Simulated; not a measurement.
The crystal is LiMgBN2 (I-4m2).

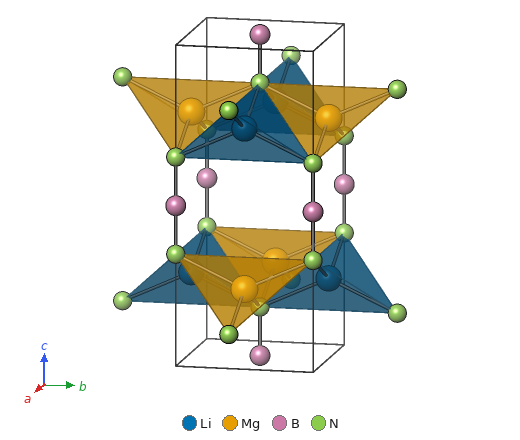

The structure (lithium blue, magnesium orange, boron pink, nitrogen green). Some periodic images of atoms are drawn too.

```
Li Mg B N
1.0
    -1.90966    1.90966    4.44352
     1.90966   -1.90966    4.44352
     1.90966    1.90966   -4.44352
Li Mg B N
1 1 1 2
Direct
  0.25000 0.75000 0.50000
  0.75000 0.25000 0.50000
  0.50000 0.50000 0.00000
  0.65126 0.65126 0.00000
  0.34874 0.34874 0.00000
```

The cell and positions are those that the Materials Project relaxed with its own functionals (PBE, PBE+U or r2SCAN), kept fixed.

Gaps computed with an electronic-structure code without a self-energy: LDA 2.41 eV, PBEsol 2.47 eV, PBE 2.60 eV and r2SCAN 2.87 eV. The mean ε∞ by PBE perturbation theory is 3.13.

**Question.** What gap should G0W0 on PBE give (6×6×6 mesh, 513 empty bands, screening to 230 eV, PAW set soft_1 files)?

About 4.39 eV: on its mesh the run moves the gap from 2.60 eV by +1.79 eV. Among the scalar-relativistic levels given, r2SCAN is nearest (−1.52 eV). One-shot corrections scale roughly with one over ε∞, here 0.32. Bands and cutoff are finite, so the gap is not at the basis limit. The miss can reach some tenths of an eV and take either sign; the mesh is an error of its own.

Wall times in the study that this comes from, which may hold more runs than are used here (LiMgBN2, 5 atoms), all on 1 × NVIDIA H100 80GB HBM3 (shared by up to 6 runs) with 3 threads of AMD EPYC 7R13 (Zen 3), shared host:

| run | level | k-mesh | cutoff | empty bands | screening cutoff | frequencies | wall time |
| --- | --- | --- | --- | --- | --- | --- | --- |
| SCF and bands | PBE | 8×8×8 | 420 eV | – | – | – | 5.6 s |
| G0W0 | PBE | 6×6×6 | 420 eV | 513 | 230 eV | contour deformation | 2.7 min |
| SCF and bands | r2SCAN | 8×8×8 | 500 eV | – | – | – | 11 s |
| dielectric response | PBE | 8×8×8 | 420 eV | – | – | – | 20 s |
| SCF and bands | LDA | 8×8×8 | 420 eV | – | – | – | 4.5 s |
| SCF and bands | PBEsol | 8×8×8 | 420 eV | – | – | – | 3.6 s |

[Paths, hosts, dates, memory and timing lines, banners, echoed tables and standing remarks are left out of the program output.]

[Logs are printed without paths, hosts, clocks, repeated set-up lines and the standing remarks that a program may print on its own settings, such as how far it seeks lower states.]

[Runs of the session that timed out or met a known fault of the program may be left out.]

[Cells called generated may have been cut or substituted from an entry of the Crystallography Open Database or the Materials Project.]

[Hosts, paths, dates, database ids (printed as entryN), source tags and the programs' standing remarks are cut or masked in the printed files.]
